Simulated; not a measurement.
## SrMn2As2: parallel and opposed starts

Wanted: the moments of SrMn2As2 and the energy of each order that was tried.

Program: an electronic-structure code. Level of theory: LDA; plane-wave spin-polarised DFT, collinear, default PAW files, self-consistent single point. Results are calculated unless marked as measured.

The experiments to compare with:

For SrMn2As2, trigonal CaAl2Si2-type (companion study), “Antiferromagnetism in trigonal SrMn2As2 and CaMn2As2 single crystals” (2016, arxiv:1605.02052) quotes earlier work: moment (ordered moment per Mn, collinear AFM in ab plane) 3.6 μB [quoted from a companion neutron diffraction study].

## (1) The starting structure

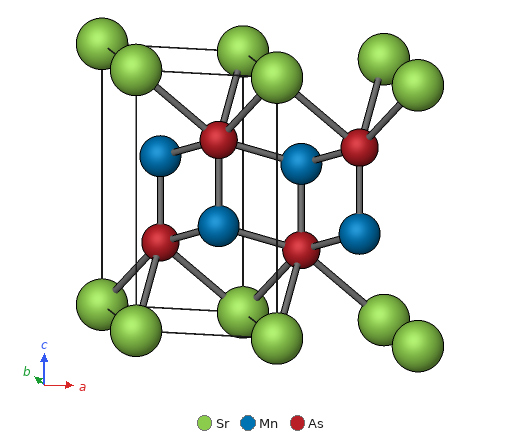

The starting structure, seen slightly off an axis (strontium green, manganese blue, arsenic red). 2×1×1 cells are drawn. Bonds to atoms that aren't drawn are left out. Some periodic images of atoms are drawn too.

## (2) Start 1: ferro ++

The first start has every moment pointing the same way.

input.yaml

```yaml
crystal:
  lattice:
    - [4.0763099881, 0.0, 0.0]
    - [-2.0381549941, 3.5301880034, 0.0]
    - [0.0, 0.0, 7.351467]
  atoms:
    - { symbol: Sr, position: [0.0, 0.0, 0.0] }
    - { symbol: Mn, position: [0.66666667, 0.33333333, 0.387683], spin: 3.5 }
    - { symbol: Mn, position: [0.33333333, 0.66666667, 0.612317], spin: 3.5 }
    - { symbol: As, position: [0.66666667, 0.33333333, 0.717957] }
    - { symbol: As, position: [0.33333333, 0.66666667, 0.282043] }
magnetization:
  spin_polarized: true
kpoints:
  mp_grid: { grid: [12, 12, 6] }
hamiltonian:
  xc: lda
scf:
  occupations: { method: fermi_dirac, width: 0.15 }
  lower_state_search: "off"
checkpoint:
  write: ground.run
  compress: false
  write_wavefunctions: false
  write_every: 100000
output:
  write_density: true
  write_potential: true
  elf: true
  volumetric_format: npy
```

The run is started by

```bash
$ dft run input.yaml --threads 4 --pin off --max-ram 8192MiB --backend cpu --events-out ev --progress --plain --runs-dir out
```

Numbers of over 12 decimals in the logs are rounded to 6 here.

Output:

```text
band count auto-derived: 48 (N_el = 70.0; filled up to band 35; 47 by the electrons, moments and atoms)
Engine: dft, aarch64-unknown-linux-gnu
Pseudopotentials: kind: paw
Pseudopotential: Sr, paw, valence charge 10, recommended cutoff 420 eV (normal), Sr.paw
Pseudopotential: Mn, paw, valence charge 15, recommended cutoff 420 eV (normal), Mn.paw
Pseudopotential: As, paw, valence charge 15, recommended cutoff 420 eV (normal), As.paw
Functional definition: SPW92
  exchange = slater_x
  correlation = pw_c
Crystal: 5 atoms, lattice volume = 105.789 Å³
Basis set: ecut = 420 eV, 2053 PW (Γ)
Bands: 48, of which v1, the nominal top of the filled ones, is band 35 counted from 1 (34 counted from 0)
Symmetry: 12 space group operations
Space group: P-3m1 (ITA 164), of the structure as read, at distance tolerance 4.7e-5 Å
Magnetic group: BNS 164.85 (UNI 1315), of the structure as read, at distance tolerance 4.7e-5 Å
k-points: 100 of 864
Non-local potential: Sr, projectors of the file, l = 0: 3, l = 1: 2, l = 2: 2
Non-local potential: Mn, projectors of the file, l = 0: 3, l = 1: 2, l = 2: 3, l = 3: 1
Non-local potential: As, projectors of the file, l = 0: 2, l = 1: 2, l = 2: 3, l = 3: 1
PAW form: soft (Blöchl's): semilocal exchange-correlation on the pseudo side does not see the compensation charge
PAW frozen core: Sr, regenerated for the run's functional, and the local potential with it (the file was generated under x = pbe(κ = 0.804, μ = 0.219515), c = pbe(β = 0.066725))
PAW frozen core: Mn, regenerated for the run's functional, and the local potential with it (the file was generated under x = pbe(κ = 0.804, μ = 0.219515), c = pbe(β = 0.066725))
PAW frozen core: As, regenerated for the run's functional, and the local potential with it (the file was generated under x = pbe(κ = 0.804, μ = 0.219515), c = pbe(β = 0.066725))
PAW one-centre angular grid: Sr, 110 points (default); XC on 64 Gauss nodes
PAW one-centre angular grid: Mn, 590 points (default); XC on 64 Gauss nodes
PAW one-centre angular grid: As, 590 points (default); XC on 64 Gauss nodes
Initial density: superposition of atomic densities (chi_scale 0.1, normalization cell, long waves kept (reshape's long-wave potential 0.12 eV rms))
Starting moments: Σ|m| = 7 μB on 2 of 5 sites
Initial wavefunctions: pseudopotential atomic-orbital guess
Functional: x = slater, c = lda
SCF iter   1: F=—  HF=-20677.746303 eV  |F-HF|=—  |Δ(HF+E_count)|=         —  Δρ=5.84e-2 (↑3.15e-2 ↓5.84e-2)  dr2=9.35e0  dr2_m=3.42e-1  M=5.545 μB ∫|m|=6.183 μB  β_m=0.30  ethr=3.10e-3  ⟨swp⟩=7.6  Hψ=42548  notcnv=0  defer=7
preconditioner: auto → Kerker (q_TF=auto, 2.547 Å⁻¹)  [metal: Δε(μ)=0.004 eV  Ē_g=9.792 eV  σ=0.150 eV  W_gap=0.01  n_scr=34 (ndim 8)  ℏωp=20.4 eV  f_vac=0.000  D(μ)=4.94/eV (n_scr^D=36)]
spin=Collinear: Kerker preconditioning applied to the charge; magnetization (m = ρ↑ − ρ↓) channel mixes plain (no charge-response kernel on spin).
SCF iter   2: F=—  HF=-20676.657299 eV  |F-HF|=—  |Δ(HF+E_count)|=    1.09e0  Δρ=2.74e-2 (↑2.74e-2 ↓1.59e-2)  dr2=3.02e0  dr2_m=1.95e-1  M=6.058 μB ∫|m|=6.562 μB  β_m=0.30  ethr=3.10e-3  ⟨swp⟩=2.9  Hψ=18528  notcnv=0  defer=230
Mixer restart at iter 2: flushing history
spin-set hold released at iteration 2 (the charge has settled, or the pull on large starting moments outlasts its swing): the magnetisation degrees of freedom join the quasi-Newton model from the next iteration; the mixer history was flushed
SCF iter   3: F=—  HF=-20676.388788 eV  |F-HF|=—  |Δ(HF+E_count)|=   2.69e-1  Δρ=1.75e-2 (↑1.46e-2 ↓1.75e-2)  dr2=1.36e0  dr2_m=1.25e-1  M=5.923 μB ∫|m|=6.443 μB  β_m=0.49  ethr=3.10e-3  ⟨swp⟩=2.2  Hψ=12352  notcnv=0  defer=186
SCF iter   4: F=—  HF=-20676.191743 eV  |F-HF|=—  |Δ(HF+E_count)|=   1.97e-1  Δρ=2.12e-2 (↑2.12e-2 ↓7.43e-3)  dr2=1.31e0  dr2_m=6.94e-2  M=5.841 μB ∫|m|=6.317 μB  β_m=0.41  ethr=1.94e-3  ⟨swp⟩=2.7  Hψ=13637  notcnv=0  defer=183
SCF iter   5: F=—  HF=-20676.030663 eV  |F-HF|=—  |Δ(HF+E_count)|=   1.61e-1  Δρ=5.30e-3 (↑5.30e-3 ↓2.98e-3)  dr2=7.26e-2  dr2_m=9.80e-3  M=5.624 μB ∫|m|=6.120 μB  β_m=0.72  ethr=1.87e-3  ⟨swp⟩=3.0  Hψ=13649  notcnv=0  defer=183
SCF iter   6: F=—  HF=-20676.022661 eV  |F-HF|=—  |Δ(HF+E_count)|=   8.00e-3  Δρ=2.06e-3 (↑1.47e-3 ↓2.06e-3)  dr2=8.13e-3  dr2_m=1.93e-3  M=5.493 μB ∫|m|=5.983 μB  β_m=0.75  ethr=1.04e-4  ⟨swp⟩=1.7  Hψ=10827  notcnv=0  defer=181
SCF iter   7: F=—  HF=-20676.022782 eV  |F-HF|=—  |Δ(HF+E_count)|=   1.20e-4  Δρ=1.98e-3 (↑8.95e-4 ↓1.98e-3)  dr2=1.33e-2  dr2_m=3.63e-4  M=5.440 μB ∫|m|=5.928 μB  β_m=0.87  ethr=1.16e-5  ⟨swp⟩=2.0  Hψ=13895  notcnv=0  defer=181
SCF iter   8: F=—  HF=-20676.021863 eV  |F-HF|=—  |Δ(HF+E_count)|=   9.19e-4  Δρ=2.18e-4 (↑2.18e-4 ↓2.16e-4)  dr2=4.04e-4  dr2_m=7.47e-6  M=5.422 μB ∫|m|=5.904 μB  β_m=0.80  ethr=1.16e-5  ⟨swp⟩=2.2  Hψ=13736  notcnv=0  defer=181
SCF iter   9: F=—  HF=-20676.021647 eV  |F-HF|=—  |Δ(HF+E_count)|=   2.16e-4  Δρ=2.52e-4 (↑2.52e-4 ↓9.64e-5)  dr2=9.05e-5  dr2_m=1.41e-5  M=5.420 μB ∫|m|=5.903 μB  β_m=0.90  ethr=5.77e-7  ⟨swp⟩=2.0  Hψ=14560  notcnv=0  defer=181
SCF iter  10: F=—  HF=-20676.021643 eV  |F-HF|=—  |Δ(HF+E_count)|=   4.90e-6  Δρ=1.37e-4 (↑1.22e-4 ↓1.37e-4)  dr2=9.24e-5  dr2_m=1.54e-7  M=5.416 μB ∫|m|=5.898 μB  β_m=0.95  ethr=1.29e-7  ⟨swp⟩=2.1  Hψ=14434  notcnv=0  defer=181
SCF iter  11: F=—  HF=-20676.021635 eV  |F-HF|=—  |Δ(HF+E_count)|=   7.54e-6  Δρ=2.91e-5 (↑2.44e-5 ↓2.91e-5)  dr2=4.39e-6  dr2_m=2.22e-8  M=5.416 μB ∫|m|=5.898 μB  β_m=0.93  ethr=1.29e-7  ⟨swp⟩=1.0  Hψ=9421  notcnv=0  defer=181
SCF iter  12: F=-20676.021634 eV  HF=-20676.021635 eV  |F-HF|=5.20e-8  |Δ(HF+E_count)|=   4.71e-7  Δρ=5.04e-6 (↑4.34e-6 ↓5.04e-6)  dr2=7.25e-8  dr2_m=9.92e-10  M=5.416 μB ∫|m|=5.898 μB  ethr=1.43e-10  ⟨swp⟩=8.2  Hψ=34362  notcnv=0
SCF 1 converged in 12 iterations: F = -20676.021634 eV  dr2 = 7.25e-8
  greatest PAW one-centre occupation: 1.002 electrons in one spin orbital (limit 2), on the Mn atom at site 2 (counted from 0), in its partial waves of l = 1
SCF converged after 12 iterations
Magnetization: 5.4159 μB (37.7079 up, 32.2921 down)
Absolute magnetization: 5.8942 μB (∫|ρ↑−ρ↓|, with the PAW one-centre terms)
Spin contamination: 0.1888 ħ² per cell (⟨S²⟩ above its minimum at these occupations)
Per-site moments (μB) at R_I (Å): [(0.00303649, 1.293822), (2.562116, 1.001549), (2.562116, 1.001549), (-0.076450, 1.001549), (-0.076450, 1.001549)]
Free energy (F): -20676.021634 eV
Harris-Foulkes:  -20676.021635 eV  (|F-HF|=5.20e-8)
Internal energy: -20675.676434 eV  (E = F + TS)
E sigma→0 (E₀):  -20675.849034 eV
Entropy (-TS):   -0.345200 eV (-69.040 meV/atom)
Fermi energy:    10.560562 eV
--- Per-component energies (eV) ---
  E_band       = -1117.299358
  E_kinetic    = 1064.363767
  E_local      = -10043.429739  (includes V_loc(G=0)·N_el)
  E_nonlocal   = -625.019858
  E_hartree    = 4647.366178
  E_xc         = -554.370559
  E_vxc        = -610.430887  (∫ρ·V_xc dr)
  E_paw        = -8595.626852  (= ΣΔE_a)
  E_vpaw       = -197.498167  (= ΣTr[D̂ρ^β])
  E_aug_tail   = -0.000001  (compensation charges beyond the density's cutoff)
  E_ewald      = -6574.171872
  E_core_change = 5.212502  (= ΣΔE_core)
  E_smearing   = -0.345200  (= −TS)
  E_closure    = -0.000000  (closes the sum)
  Σ components = -20676.021634   (vs F -20676.021634, Δ=0.00e0)
--- Band table (eV; the first three rows and the last of 200) ---
  k-point 0 ↑: bands = [... 31 lower, 8.6145, 9.1455, 9.4938, 9.4938, 11.3904, 11.3904, 11.8554, 12.2945, ... 9 higher]
  k-point 1 ↑: bands = [... 31 lower, 8.6293, 9.1415, 9.4815, 9.4815, 11.2592, 11.4318, 11.4318, 12.4799, ... 9 higher]
  k-point 2 ↑: bands = [... 31 lower, 8.6597, 9.1339, 9.4566, 9.4566, 10.7433, 11.5524, 11.5524, 12.1652, ... 9 higher]
  k-point 99 ↓: bands = [... 31 lower, 10.3654, 10.5639, 10.5639, 11.2832, 11.6409, 11.6409, 12.1545, 12.1545, ... 9 higher]
```

Run time: 24 s. Hardware: 4 threads of Arm Neoverse V1, shared host; peak memory 0.91 GiB.

Site moment by atom:

```csv
atom,site moment (μB)
Sr1,0.00
Mn2,2.56
Mn3,2.56
As4,-0.08
As5,-0.08
```

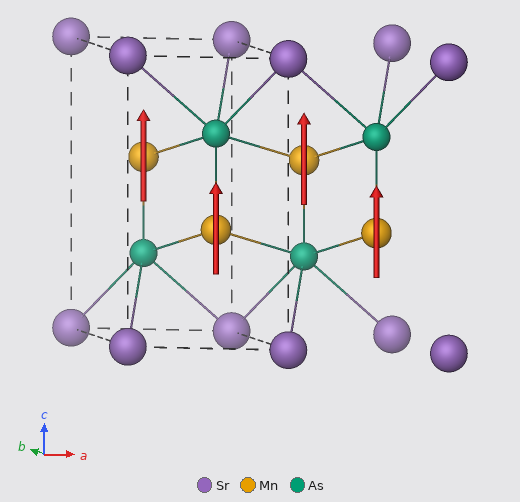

Site moment as arrows, the longest 2.56 μB. Up and down stand for the sign. Arrows give size and sign along the axis of quantisation, drawn up and down the page. Bonds to atoms that aren't drawn are left out. 2×1×1 cells are drawn. Some periodic images of atoms are drawn too.

The run ends ferromagnetic, with moments up to 2.56 μB.

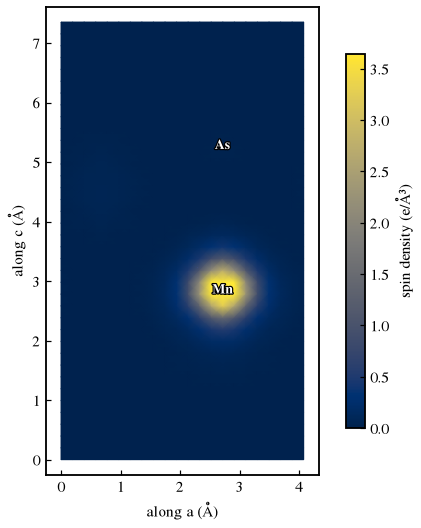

Spin density in the ac plane at fractional y = 0.333, with atoms of Mn and As within 0.2 Å of it.

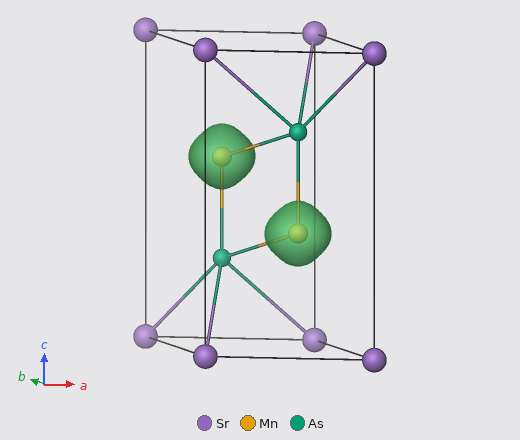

Surface of spin density = 0.3 e/Å³, which holds about 70 % of the integral of its size. Bonds to atoms that aren't drawn are left out.

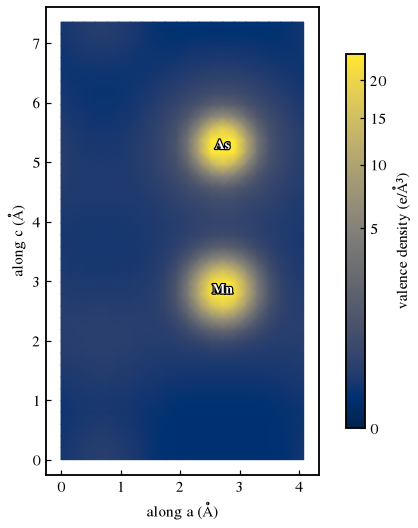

Valence density in the ac plane at fractional y = 0.333, with atoms of Mn and As within 0.2 Å of it. It is the smooth field of the valence electrons, not physical close to the nuclei. The colour scale is stretched toward low values.

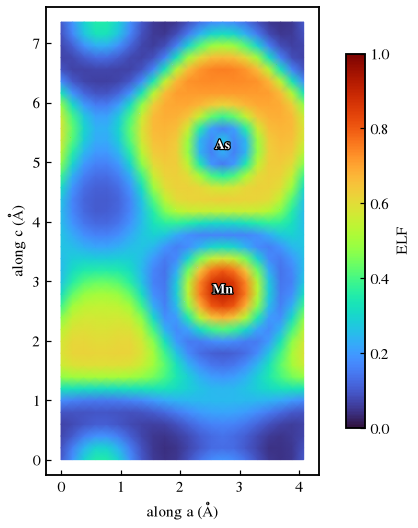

ELF in the ac plane at fractional y = 0.333, with atoms of Mn and As within 0.2 Å of it. It is the smooth field of the valence electrons, not physical close to the nuclei.

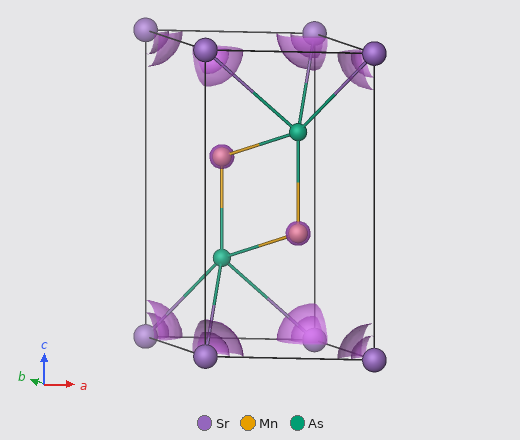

Surface of ELF = 0.82. Bonds to atoms that aren't drawn are left out.

## (3) Order 2, typed as antiferro +−

Now an order with opposed moments, at the same cutoff and smearing.

input.yaml, the sections that differ from step 2:

```yaml
crystal:
  lattice:
    - [4.0763099881, 0.0, 0.0]
    - [-2.0381549941, 3.5301880034, 0.0]
    - [0.0, 0.0, 7.351467]
  atoms:
    - { symbol: Sr, position: [0.0, 0.0, 0.0] }
    - { symbol: Mn, position: [0.66666667, 0.33333333, 0.387683], spin: 3.5 }
    - { symbol: Mn, position: [0.33333333, 0.66666667, 0.612317], spin: -3.5 }
    - { symbol: As, position: [0.66666667, 0.33333333, 0.717957] }
    - { symbol: As, position: [0.33333333, 0.66666667, 0.282043] }
# magnetization, kpoints, hamiltonian, scf, checkpoint: as in step 2
# output: removed
```

Output:

```text
[...]
Crystal: 5 atoms, lattice volume = 105.789 Å³
Basis set: ecut = 420 eV, 2053 PW (Γ)
Bands: 48, of which v1, the nominal top of the filled ones, is band 35 counted from 1 (34 counted from 0)
Symmetry: 6 space group operations
[...]
k-points: 100 of 864 (time reversal used)
[...]
Starting moments: Σ|m| = 7 μB on 2 of 5 sites
Starting magnetic order: antiferromagnet; an inversion exchanges its spin sublattices: spin-degenerate at every k-point
[...]
SCF iter   1: F=—  HF=-20677.989415 eV  |F-HF|=—  |Δ(HF+E_count)|=         —  Δρ=4.16e-2 (↑4.16e-2 ↓4.16e-2)  dr2=8.02e0  dr2_m=1.05e-1  M=0.000 μB ∫|m|=6.527 μB  β_m=0.30  ethr=3.10e-3  ⟨swp⟩=7.6  Hψ=43043  notcnv=0  defer=54
[...]
SCF iter  17: F=-20676.368782 eV  HF=-20676.368782 eV  |F-HF|=1.04e-9  |Δ(HF+E_count)|=   1.19e-8  Δρ=4.96e-7 (↑4.96e-7 ↓3.68e-7)  dr2=1.30e-9  dr2_m=1.10e-11  M=0.000 μB ∫|m|=7.046 μB  ethr=1.43e-10  ⟨swp⟩=2.0  Hψ=17423  notcnv=0
SCF 1 converged in 17 iterations: F = -20676.368782 eV  dr2 = 1.30e-9
[...]
SCF converged after 17 iterations
Magnetization: 0.0000 μB (35.0000 up, 35.0000 down)
Absolute magnetization: 7.0497 μB (∫|ρ↑−ρ↓|, with the PAW one-centre terms)
[...]
Per-site moments (μB) at R_I (Å): [(4.360698934620341e-8, 1.293822), (3.070792, 1.001549), (-3.070789, 1.001549), (0.015151, 1.001549), (-0.015152, 1.001549)]
Free energy (F): -20676.368782 eV
[...]
Internal energy: -20676.160639 eV  (E = F + TS)
E sigma→0 (E₀):  -20676.264710 eV
Entropy (-TS):   -0.208143 eV (-41.629 meV/atom)
Fermi energy:    10.686596 eV
[...]
```

The job ended after 39 s (4 threads; peak memory 0.92 GiB; 2.4 min of CPU time).

Site moment by atom:

```csv
atom,site moment (μB)
Sr1,0.00
Mn2,3.07
Mn3,-3.07
As4,0.02
As5,-0.02
```

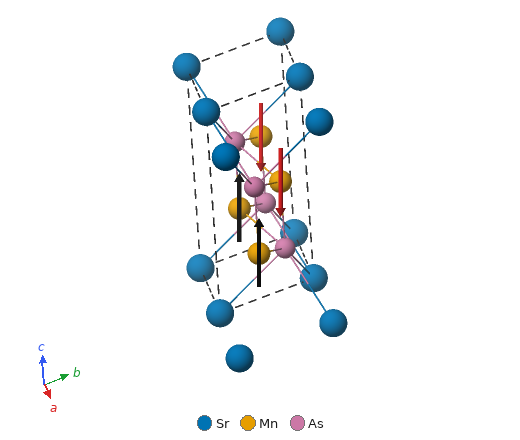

Site moment as arrows, the longest 3.07 μB. Up and down stand for the sign. Arrows give size and sign along the axis of quantisation, drawn up and down the page. The two directions have two colours. Bonds to atoms that aren't drawn are left out. 2×1×1 cells are drawn. Some periodic images of atoms are drawn too.

The run ends antiferromagnetic, with moments up to 3.07 μB, 69.4 meV an atom below the first run in free energy.

## (4) Run 3 (antiferro q=(0,1/2,0) +−−+)

Wavevectors q are in fractions of the reciprocal vectors of the first cell as typed.

The cell is doubled to 10 atoms to hold this order.

input.yaml, the sections that differ from step 3:

```yaml
crystal:
  lattice:
    - [4.0763099881, 0.0, 0.0]
    - [-4.0763099882, 7.0603760068, 0.0]
    - [0.0, 0.0, 7.351467]
  atoms:
    - { symbol: Sr, position: [0.0, 0.0, 0.0] }
    - { symbol: Sr, position: [0.0, 0.5, 0.0] }
    - { symbol: Mn, position: [0.66666667, 0.166666665, 0.387683], spin: 3.5 }
    - { symbol: Mn, position: [0.66666667, 0.666666665, 0.387683], spin: -3.5 }
    - { symbol: Mn, position: [0.33333333, 0.333333335, 0.612317], spin: -3.5 }
    - { symbol: Mn, position: [0.33333333, 0.833333335, 0.612317], spin: 3.5 }
    - { symbol: As, position: [0.66666667, 0.166666665, 0.717957] }
    - { symbol: As, position: [0.66666667, 0.666666665, 0.717957] }
    - { symbol: As, position: [0.33333333, 0.333333335, 0.282043] }
    - { symbol: As, position: [0.33333333, 0.833333335, 0.282043] }
kpoints:
  mp_grid: { grid: [12, 6, 6] }
# magnetization, hamiltonian, scf, checkpoint: as in step 3
```

Output:

```text
[...]
Crystal: 10 atoms, lattice volume = 211.577 Å³
Basis set: ecut = 420 eV, 4131 PW (Γ)
Bands: 95, of which v1, the nominal top of the filled ones, is band 70 counted from 1 (69 counted from 0)
Symmetry: 4 space group operations
[...]
k-points: 134 of 432
[...]
Starting moments: Σ|m| = 14 μB on 4 of 10 sites
[...]
Free energy (F): -41352.423415 eV
[...]
Internal energy: -41351.902076 eV  (E = F + TS)
E sigma→0 (E₀):  -41352.162745 eV
Entropy (-TS):   -0.521339 eV (-52.134 meV/atom)
Fermi energy:    10.571463 eV
[...]
[key lines of the parts left out:]
SCF converged after 14 iterations
Magnetization: 0.0000 μB (70.0000 up, 70.0000 down)
```

Run time: 56 s. Hardware: 4 threads; peak memory 2.8 GiB.

Site moment by atom:

```csv
atom,site moment (μB)
Sr1,0.00
Sr2,0.00
Mn3,3.03
Mn4,-3.03
Mn5,-3.03
Mn6,3.03
As7,0.00
As8,0.00
As9,0.00
As10,0.00
```

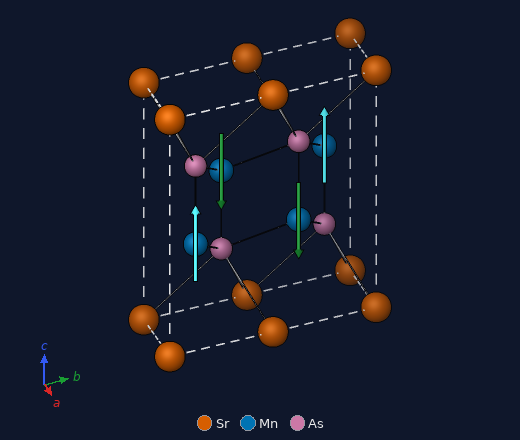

Site moment as arrows, the longest 3.03 μB. Up and down stand for the sign. Arrows give size and sign along the axis of quantisation, drawn up and down the page. The two directions have two colours. Bonds to atoms that aren't drawn are left out. Some periodic images of atoms are drawn too.

The run ends antiferromagnetic, with moments up to 3.03 μB, 38.0 meV an atom below the first run in free energy.

(Continued in part 2 of 2.)

[Logs and program files are shortened in this print: banners, set-up blocks, solver, clock and traceback lines can be left out without a mark of their own.]

[Logs are printed without paths, hosts, clocks, repeated set-up lines and the standing remarks that a program may print on its own settings, such as how far it seeks lower states.]

[Hosts, paths, dates, database ids (printed as entryN), source tags and the programs' standing remarks are cut or masked in the printed files.]

[Where a cell is said to come from a database of computed structures, the database is the Materials Project.]
